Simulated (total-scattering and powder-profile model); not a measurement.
# Cu₃SbS₄: one structure, two pair distribution functions

Cu₃SbS₄, cubic, space group Fm3̄m (No. 225), with a = 10.740 Å. Both functions were computed from this structure, cut at Q = 25 Å⁻¹.

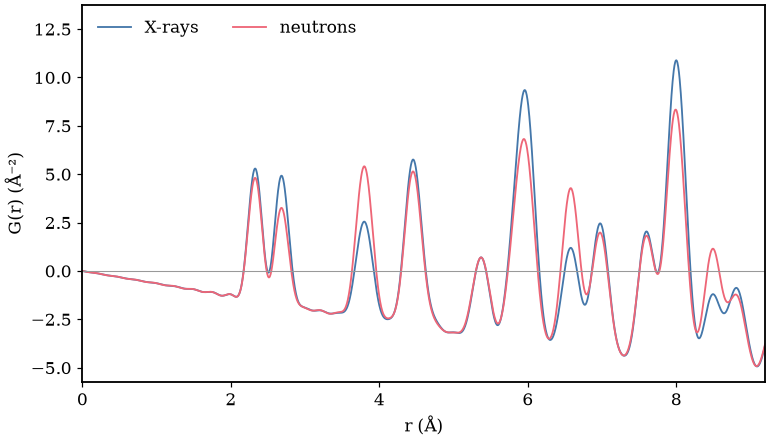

Every pair of atoms contributes at the same distance to both curves, but not with the same weight, since it counts by the product of what both atoms scatter. Sb–Sb pairs, nearest at 5.37 Å, have a weight of 4.08 with X-rays and 1.23 with neutrons (1 would be a pair of average scatterers). X-rays weigh atoms by their electrons (Sb 51, Cu 29 and S 16), neutrons by nuclear scattering lengths (Sb 5.6 fm, Cu 7.7 fm and S 2.8 fm).
